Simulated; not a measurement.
# Molecular dynamics, with input and output: C$_{2}$H$_{12}$BNOSi

- system: C$_{2}$H$_{12}$BNOSi
- method: RKS r2SCAN-rvv10/def2-SVP

The geometry comes from this level: PBE0-D4/def2-TZVP. Figures and captions count atoms from 1; the log counts them from 0 in places.

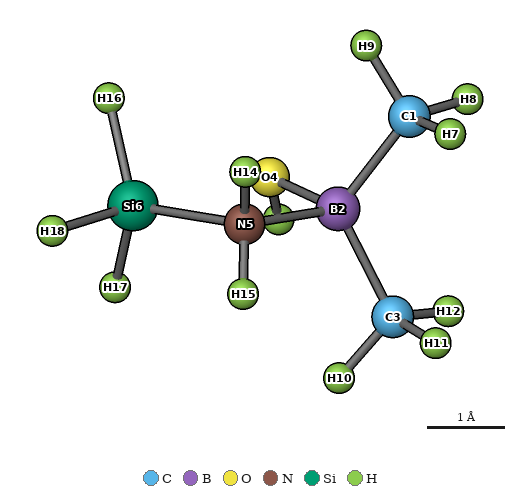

The structure as given in the input (ball-and-stick view, seen at a tilt; atoms are numbered from 1 in the order of the input).

### Results in brief

```csv
quantity,value
outcome,finished
mean temperature over the second half,749 K
trajectory,"20 steps, 40 fs"
ensemble,nvt_langevin
temperature in the input,1500 K
time step,2 fs
potential energy (last step),−14346.6878 eV
SCF solution under orbital rotations (last step),stable
largest force (length of the vector) (last step),2.977 eV/Å
dipole moment (last step),2.64 D
hardware,"4 threads of Arm Neoverse V1, 23 GiB of memory available, shared host"
wall time,2.4 min (CPU time 9.4 min)
peak memory,0.77 GiB
```

So short a trajectory is not equilibrated. The logged temperature at the start can lie below the typed one, since it is counted over all degrees of freedom. The temperature stays far from the 1500 K of the thermostat over the second half: the run isn't equilibrated.

### The input
```yaml
crystal:
  periodic: [false, false, false]
  atoms:
    - {symbol: C, position_ang: [0.436657, -1.907284, 0.363758]}
    - {symbol: B, position_ang: [0.425687, -0.355540, -0.029840]}
    - {symbol: C, position_ang: [1.452023, 0.110831, -1.171880]}
    - {symbol: O, position_ang: [0.486822, 0.528883, 1.198039]}
    - {symbol: N, position_ang: [-1.093085, 0.084244, -0.453633]}
    - {symbol: Si, position_ang: [-1.413702, 1.424104, 0.770170]}
    - {symbol: H, position_ang: [0.232403, -2.558705, -0.493748]}
    - {symbol: H, position_ang: [1.415062, -2.200939, 0.755991]}
    - {symbol: H, position_ang: [-0.295506, -2.146319, 1.145009]}
    - {symbol: H, position_ang: [1.353247, 1.172066, -1.438065]}
    - {symbol: H, position_ang: [1.331854, -0.466764, -2.094757]}
    - {symbol: H, position_ang: [2.488567, -0.040068, -0.851501]}
    - {symbol: H, position_ang: [1.231915, 1.131854, 1.181268]}
    - {symbol: H, position_ang: [-1.769326, -0.668210, -0.359269]}
    - {symbol: H, position_ang: [-1.176033, 0.426676, -1.405874]}
    - {symbol: H, position_ang: [-1.761801, 0.965678, 2.130573]}
    - {symbol: H, position_ang: [-0.625988, 2.665959, 0.584396]}
    - {symbol: H, position_ang: [-2.756292, 1.844835, 0.221264]}
basis:
  gaussian: {orbitals: def2-SVP}
hamiltonian: {xc: {name: r2SCAN}, dispersion: rvv10}
md: {timestep: 2 fs, n_steps: 20, ensemble: nvt_langevin, temperature: 1500, initial_velocities: maxwell_boltzmann, friction: 0.01, seed: 672}
```

Run as:
```bash
dft run in.yaml --threads 4 --pin off --events-out ev --progress --plain --max-ram 11315MiB
```

### Log
```
Functional definition: r2SCAN+rVV10
  name "r2SCAN+rVV10"
  cite "Furness, Kaplan, Ning, Perdew & Sun, J. Phys. Chem. Lett. 11, 8208 (2020) doi:10.1021/acs.jpclett.0c02405"
  cite "Furness, Kaplan, Ning, Perdew & Sun, J. Phys. Chem. Lett. 11, 9248 (2020) doi:10.1021/acs.jpclett.0c03077"
  cite "Vydrov & Van Voorhis, J. Chem. Phys. 133, 244103 (2010) doi:10.1063/1.3521275"
  cite "Sabatini, Gorni & de Gironcoli, Phys. Rev. B 87, 041108(R) (2013) doi:10.1103/PhysRevB.87.041108"
  cite "Ning et al., Phys. Rev. B 106, 075422 (2022) doi:10.1103/PhysRevB.106.075422"
  parent "r2scan"
  parameter k0 = 0.174
  parameter k1 = 0.065
  parameter a1 = 4.9479
  exchange = r2scan_x(k0 = k0, k1 = k1, a1 = a1)
  correlation = r2scan_c + rvv10(11.95, 0.0093)
1677 factors; their error is unknown
mean field evaluation 1: about -14333.3865 eV, gradient 8.4e1 eV
mean field evaluation 2: about -14314.7550 eV, gradient 1.2e2 eV
mean field evaluation 4: about -14348.9412 eV, gradient 6.9e0 eV
mean field evaluation 8: about -14349.0490 eV, gradient 2.0e-1 eV
mean field evaluation 16: about -14348.9689 eV, gradient 1.1e-4 eV
mean field -14348.96887700 eV, -527.3148801494 hartree, gradient 1.1e-5 eV, S^2 0.000000; 0 other end points of the search recorded, 0 dependent functions left out
the calculation of the forces begins
reference -14348.96888926 eV, -527.3148806000 hartree; 29, 29 occupied and 119, 119 virtual orbitals, 1677 factors
md step     0: t =     0.00 fs  T =  1416.7 K  F+E_penalty+E_count = -14348.96887700 eV  E_kin = 3.296130 eV  (29 SCF iters)
these checks for a lower state are left out or cut short: starts, cluster_reference, orbital_swaps, neighbouring_geometries, increment
1677 factors; their error is unknown
mean field -14347.66292333 eV, -527.2668872371 hartree, gradient 2.5e-5 eV, S^2 0.000000; 0 other end points of the search recorded, 0 dependent functions left out
[... from here on the field's lines of each further geometry are left out, up to the last ...]
md step     1: t =     2.00 fs  T =  1071.5 K  F+E_penalty+E_count = -14347.66292333 eV  E_kin = 2.492978 eV  (29 SCF iters)
md step     2: t =     4.00 fs  T =   886.4 K  F+E_penalty+E_count = -14347.23749135 eV  E_kin = 2.062404 eV  (29 SCF iters)
md step     3: t =     6.00 fs  T =   653.0 K  F+E_penalty+E_count = -14346.39778803 eV  E_kin = 1.519421 eV  (29 SCF iters)
md step     4: t =     8.00 fs  T =   693.9 K  F+E_penalty+E_count = -14346.45815376 eV  E_kin = 1.614538 eV  (29 SCF iters)
md step     5: t =    10.00 fs  T =   909.1 K  F+E_penalty+E_count = -14347.10923863 eV  E_kin = 2.115146 eV  (29 SCF iters)
md step     6: t =    12.00 fs  T =   926.6 K  F+E_penalty+E_count = -14347.10939064 eV  E_kin = 2.155909 eV  (30 SCF iters)
md step     7: t =    14.00 fs  T =   809.3 K  F+E_penalty+E_count = -14346.79353688 eV  E_kin = 1.882996 eV  (29 SCF iters)
md step     8: t =    16.00 fs  T =   845.6 K  F+E_penalty+E_count = -14347.23880119 eV  E_kin = 1.967444 eV  (29 SCF iters)
md step     9: t =    18.00 fs  T =  1208.7 K  F+E_penalty+E_count = -14347.88553695 eV  E_kin = 2.812216 eV  (29 SCF iters)
md step    10: t =    20.00 fs  T =   971.9 K  F+E_penalty+E_count = -14347.47818843 eV  E_kin = 2.261370 eV  (30 SCF iters)
md step    11: t =    22.00 fs  T =   722.7 K  F+E_penalty+E_count = -14347.02711987 eV  E_kin = 1.681510 eV  (29 SCF iters)
md step    12: t =    24.00 fs  T =   764.1 K  F+E_penalty+E_count = -14347.09676827 eV  E_kin = 1.777894 eV  (29 SCF iters)
md step    13: t =    26.00 fs  T =   804.1 K  F+E_penalty+E_count = -14346.90299125 eV  E_kin = 1.870767 eV  (29 SCF iters)
md step    14: t =    28.00 fs  T =   803.2 K  F+E_penalty+E_count = -14347.06555413 eV  E_kin = 1.868681 eV  (29 SCF iters)
md step    15: t =    30.00 fs  T =   581.6 K  F+E_penalty+E_count = -14346.64647710 eV  E_kin = 1.353137 eV  (30 SCF iters)
md step    16: t =    32.00 fs  T =   573.4 K  F+E_penalty+E_count = -14346.51486214 eV  E_kin = 1.334120 eV  (29 SCF iters)
md step    17: t =    34.00 fs  T =   950.0 K  F+E_penalty+E_count = -14347.48289372 eV  E_kin = 2.210237 eV  (30 SCF iters)
md step    18: t =    36.00 fs  T =   807.1 K  F+E_penalty+E_count = -14347.07646163 eV  E_kin = 1.877868 eV  (29 SCF iters)
md step    19: t =    38.00 fs  T =   605.9 K  F+E_penalty+E_count = -14346.38791793 eV  E_kin = 1.409802 eV  (32 SCF iters)
the calculation of the forces begins
reference -14346.68776803 eV, -527.2310509409 hartree; 29, 29 occupied and 119, 119 virtual orbitals, 1677 factors
1677 factors; their error is unknown
mean field evaluation 192: about -14346.7635 eV, gradient 1.5e-1 eV
mean field -14346.68775520 eV, -527.2310504694 hartree, gradient 2.8e-5 eV, S^2 0.000000; 1 other end points of the search recorded, 0 dependent functions left out
the calculation of the forces begins
reference -14346.68776803 eV, -527.2310509409 hartree; 29, 29 occupied and 119, 119 virtual orbitals, 1677 factors
md step    20: t =    40.00 fs  T =   654.2 K  F+E_penalty+E_count = -14346.68775520 eV  E_kin = 1.522145 eV  (32 SCF iters)
```

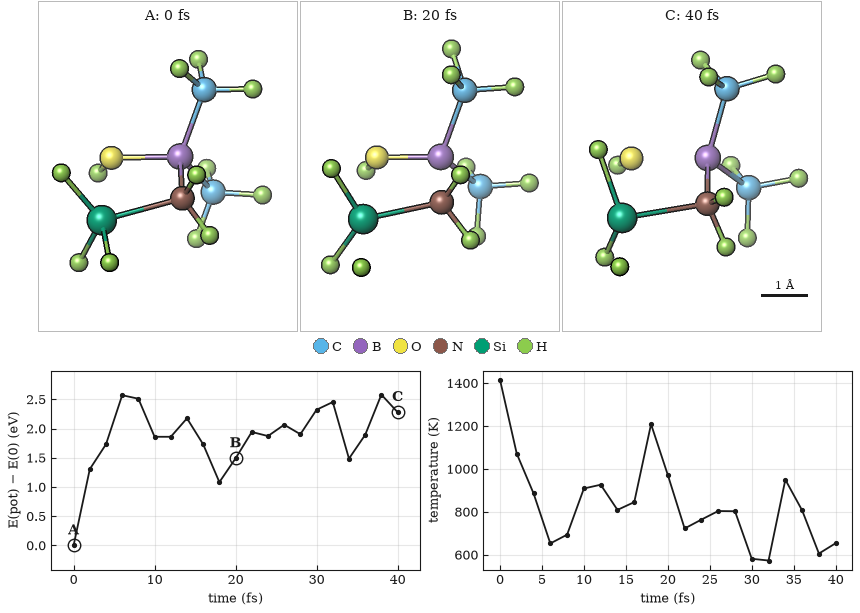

Frames of the molecular dynamics (ball-and-stick, seen at a tilt) above the curves, on which the letters mark them. The trajectory kept here has 21 frames over 40 fs. The temperature starts at 1417 K, ranges from 573 to 1417 K and averages 749 K over the second half. The potential energy ends 2.281 eV above its first value. After an unweighted best fit of the last frame on the first, the root-mean-square displacement is 0.38 Å, and H18 has moved furthest (0.73 Å).

```
Total energy: -14346.68776803 eV, -527.2310509409 hartree
Atom 0 at     0.287484    -1.960889     0.657399 Å, force     1.661825     0.687317    -0.576150 eV/Å
Atom 1 at     0.417570    -0.494883    -0.058846 Å, force     1.100487     0.579600     0.589343 eV/Å
Atom 2 at     1.575079    -0.397813    -1.293830 Å, force    -0.337048     0.051255     0.752991 eV/Å
Atom 3 at     0.644236     0.661838     1.170234 Å, force    -0.937294    -1.842187    -1.786117 eV/Å
Atom 4 at    -1.087798     0.036534    -0.565387 Å, force    -2.467972     1.616128    -0.402277 eV/Å
Atom 5 at    -1.627194     1.429437     0.690014 Å, force    -0.915100    -1.534675     0.266768 eV/Å
Atom 6 at     0.354869    -2.907249     0.061026 Å, force     0.199750     0.709060     0.062558 eV/Å
Atom 7 at     1.097780    -1.927936     1.427786 Å, force    -0.193957    -0.395673    -0.403079 eV/Å
Atom 8 at    -0.599427    -2.040412     1.226696 Å, force    -1.585526    -0.051430     0.988755 eV/Å
Atom 9 at     1.549417     0.465012    -2.007876 Å, force    -0.166643    -0.067940     0.560591 eV/Å
Atom 10 at     1.500678    -1.295523    -1.973488 Å, force     0.301474     0.395255     0.691243 eV/Å
Atom 11 at     2.600344    -0.347549    -0.783432 Å, force    -1.032151    -0.347430    -0.717304 eV/Å
Atom 12 at     1.495814     1.116449     1.206338 Å, force    -0.039491    -0.167801    -0.447322 eV/Å
Atom 13 at    -2.022632    -0.467747    -0.646433 Å, force     1.754011    -0.467569     0.374317 eV/Å
Atom 14 at    -1.097053     0.496407    -1.506887 Å, force     0.556426    -0.219074     0.716543 eV/Å
Atom 15 at    -1.591509     0.628058     2.084894 Å, force    -0.551749     1.248173    -1.495590 eV/Å
Atom 16 at    -0.726789     2.491015     0.303756 Å, force     0.014149     0.953038     0.108119 eV/Å
Atom 17 at    -3.366430     2.003793     0.197259 Å, force     2.638811    -1.146047     0.716608 eV/Å
Dipole moment:    -0.367870     0.239759    -0.329090 e Å
```

### Trajectory as extended XYZ (Å, eV, eV/Å), 6 of the 21 frames kept, from step=0 to step=20
```
18
Properties=species:S:1:pos:R:3:forces:R:3 step=0 time_fs=0.0 energy=-14348.96888 temperature=1416.7
C     0.4367   -1.9073    0.3638   -0.0463   0.2010  -0.0582
B     0.4257   -0.3555   -0.0298    0.1377  -0.1059  -0.0150
C     1.4520    0.1108   -1.1719   -0.1812  -0.0137   0.1427
O     0.4868    0.5289    1.1980   -0.1840  -0.1489   0.1338
N    -1.0931    0.0842   -0.4536    0.1849  -0.0526   0.0569
Si   -1.4137    1.4241    0.7702   -0.0638   0.2113   0.1996
H     0.2324   -2.5587   -0.4937   -0.0511  -0.1864  -0.2395
H     1.4151   -2.2009    0.7560    0.2802  -0.0739   0.1119
H    -0.2955   -2.1463    1.1450   -0.1978  -0.0578   0.2180
H     1.3532    1.1721   -1.4381   -0.0217   0.2929  -0.0745
H     1.3319   -0.4668   -2.0948   -0.0285  -0.1663  -0.2627
H     2.4886   -0.0401   -0.8515    0.2935  -0.0472   0.0910
H     1.2319    1.1319    1.1813    0.2872   0.2000   0.0018
H    -1.7693   -0.6682   -0.3593   -0.2491  -0.2663  -0.0062
H    -1.1760    0.4267   -1.4059   -0.0473   0.0914  -0.3548
H    -1.7618    0.9657    2.1306   -0.0540  -0.0331   0.1319
H    -0.6260    2.6660    0.5844    0.0772   0.1222  -0.0163
H    -2.7563    1.8448    0.2213   -0.1358   0.0333  -0.0604
18
Properties=species:S:1:pos:R:3:forces:R:3 step=4 time_fs=8.0 energy=-14346.45815 temperature=693.9
C     0.3487   -1.8848    0.4039   -0.9212  -1.6221  -0.8705
B     0.5179   -0.4207    0.0071   -1.3634   3.0530   0.2827
C     1.5150    0.0328   -1.0868   -1.7398   1.1171  -4.4789
O     0.5038    0.5459    1.1170    0.9432  -0.5949   1.2846
N    -1.0788    0.1079   -0.4362   -3.1630  -1.9633  -0.5978
Si   -1.4859    1.4065    0.7128   -0.6683   2.3884   3.0041
H     0.2263   -2.5645   -0.5173   -0.1055   0.6599   1.2735
H     1.2829   -2.1544    0.8708    0.4985  -0.6427   0.7192
H    -0.5286   -1.9399    1.1131    0.8398  -0.4618  -0.4059
H     1.6455    1.0965   -1.7142   -1.1428  -2.4635   1.7117
H     1.3372   -0.8163   -1.8143    0.2870   0.9638  -0.4245
H     2.4906   -0.1454   -0.8634    3.5783  -0.7350   1.3607
H     1.3158    1.0569    1.1058    0.0649   0.2609   0.1360
H    -1.9041   -0.6024   -0.2984    1.9370   1.0426  -0.2980
H    -1.3000    0.4417   -1.3666    0.3204   0.1273  -0.8409
H    -1.4840    0.9826    2.2264   -1.0415  -0.0488  -1.3398
H    -0.5246    2.5558    0.9375   -0.7725   0.2719  -0.9733
H    -3.1214    2.1254    0.2487    2.4488  -1.3529   0.4572
18
Properties=species:S:1:pos:R:3:forces:R:3 step=8 time_fs=16.0 energy=-14347.23880 temperature=845.6
C     0.2994   -1.9064    0.4789   -1.3238  -0.5358  -1.5534
B     0.5462   -0.3678    0.0296   -1.9503  -1.9534  -1.0244
C     1.5809   -0.1192   -1.1196    1.9359   0.2931  -2.3233
O     0.5602    0.5044    1.0887    1.3402   1.8121   2.3510
N    -1.1460    0.1346   -0.4560   -2.2008  -3.1906  -0.3470
Si   -1.5340    1.4311    0.7021    2.5170   0.0876   1.3296
H     0.2865   -2.6051   -0.4251   -0.0465   0.5341   0.9397
H     1.0650   -2.2504    1.1330    1.2585  -0.4606   0.7599
H    -0.6438   -2.1042    1.0664    0.4536   0.3452  -0.4308
H     1.4805    0.8657   -1.8713    0.6961  -1.9095   2.4329
H     1.4125   -0.9236   -1.9009    0.4906   0.3453   0.6731
H     2.7017   -0.3497   -0.6169   -2.5874   0.9871  -1.6573
H     1.3864    0.9986    1.0161   -0.1641   0.4281   0.4049
H    -1.8957   -0.7232   -0.2870    2.4122   2.6236  -0.5686
H    -1.3166    0.4084   -1.4223    0.0496   0.0418  -0.3525
H    -1.7224    0.9157    2.0284   -0.2474  -0.5387   0.8831
H    -0.7165    2.6556    0.7748    0.3375   0.1774  -0.3459
H    -2.7502    1.9414    0.3473   -2.9708   0.9131  -1.1710
18
Properties=species:S:1:pos:R:3:forces:R:3 step=12 time_fs=24.0 energy=-14347.09677 temperature=764.1
C     0.2781   -1.9554    0.5650    0.1001  -0.4862  -0.2652
B     0.4721   -0.4229    0.0066    0.9430  -0.7762  -0.1240
C     1.5992   -0.2934   -1.2393    0.4366   2.0399   1.7364
O     0.6345    0.5110    1.1411   -0.1040   0.4616  -0.3140
N    -1.2207    0.1356   -0.4865    1.0985  -2.9584   0.1108
Si   -1.5487    1.4361    0.7202   -3.8270   0.2254   0.2636
H     0.3146   -2.7021   -0.2480   -0.0897   0.0683  -0.3300
H     1.0694   -2.3787    1.2635   -0.6828   0.9332  -0.3671
H    -0.7153   -2.1327    1.0245    0.1553   0.0726   0.3844
H     1.5195    0.7039   -1.7380   -0.3097  -0.2527  -0.1307
H     1.6131   -1.0489   -2.0352    0.1525  -0.2392   0.2092
H     2.6548   -0.1147   -0.7524   -1.5040  -0.9991  -0.7305
H     1.4684    1.0123    1.1234   -0.4442  -0.1099  -0.0912
H    -1.6380   -0.8667   -0.4547    0.2081   2.4703   0.1278
H    -1.2066    0.4293   -1.4574   -0.1246   0.1523  -0.3125
H    -2.1760    0.7932    2.0303    1.4145   0.7067  -0.9578
H    -0.8138    2.7157    0.4072    0.0162  -0.5682   0.4111
H    -3.2979    2.0094    0.2359    2.5611  -0.7405   0.3797
18
Properties=species:S:1:pos:R:3:forces:R:3 step=16 time_fs=32.0 energy=-14346.51486 temperature=573.4
C     0.2743   -1.9633    0.6165    0.7431   0.6535   1.7263
B     0.3974   -0.4911   -0.0137    2.3065   1.0389  -0.2596
C     1.6172   -0.3687   -1.3055   -3.6838  -2.1644   3.4724
O     0.6516    0.5757    1.1810   -0.4076  -0.6128  -1.4590
N    -1.1984    0.0917   -0.5458    0.3019  -1.5792   0.0169
Si   -1.6125    1.4501    0.7330    4.3491  -1.8270  -1.3957
H     0.3697   -2.7450   -0.1328   -0.3207  -0.4723  -0.2938
H     1.1221   -2.1793    1.4178   -1.5639   0.6130  -1.4770
H    -0.6992   -1.9885    1.1604    0.2793  -0.5845  -0.0152
H     1.4844    0.5170   -1.7546   -0.5811   3.8103  -2.5180
H     1.8084   -1.1537   -1.9858   -0.7534  -1.3957  -1.3560
H     2.5563   -0.3149   -0.9073    3.0542   0.4482   2.0941
H     1.5048    1.0743    1.1922   -1.0194  -0.6827  -0.4411
H    -1.7993   -0.8236   -0.6458    1.1028   2.4502   0.2686
H    -1.1441    0.5624   -1.4818   -0.0387  -0.7441   0.7897
H    -2.0463    0.7521    1.9047    0.7053  -0.3332   1.5667
H    -0.7724    2.5587    0.1282   -0.1321  -0.1231   0.9166
H    -2.8497    1.7824    0.4045   -4.3416   1.5047  -1.6362
18
Properties=species:S:1:pos:R:3:forces:R:3 step=20 time_fs=40.0 energy=-14346.68776 temperature=654.2
C     0.2875   -1.9609    0.6574    1.6618   0.6873  -0.5762
B     0.4176   -0.4949   -0.0588    1.1005   0.5796   0.5893
C     1.5751   -0.3978   -1.2938   -0.3370   0.0513   0.7530
O     0.6442    0.6618    1.1702   -0.9373  -1.8422  -1.7861
N    -1.0878    0.0365   -0.5654   -2.4680   1.6161  -0.4023
Si   -1.6272    1.4294    0.6900   -0.9151  -1.5347   0.2668
H     0.3549   -2.9072    0.0610    0.1998   0.7091   0.0626
H     1.0978   -1.9279    1.4278   -0.1940  -0.3957  -0.4031
H    -0.5994   -2.0404    1.2267   -1.5855  -0.0514   0.9888
H     1.5494    0.4650   -2.0079   -0.1666  -0.0679   0.5606
H     1.5007   -1.2955   -1.9735    0.3015   0.3953   0.6912
H     2.6003   -0.3475   -0.7834   -1.0322  -0.3474  -0.7173
H     1.4958    1.1164    1.2063   -0.0395  -0.1678  -0.4473
H    -2.0226   -0.4677   -0.6464    1.7540  -0.4676   0.3743
H    -1.0971    0.4964   -1.5069    0.5564  -0.2191   0.7165
H    -1.5915    0.6281    2.0849   -0.5517   1.2482  -1.4956
H    -0.7268    2.4910    0.3038    0.0141   0.9530   0.1081
H    -3.3664    2.0038    0.1973    2.6388  -1.1460   0.7166
```
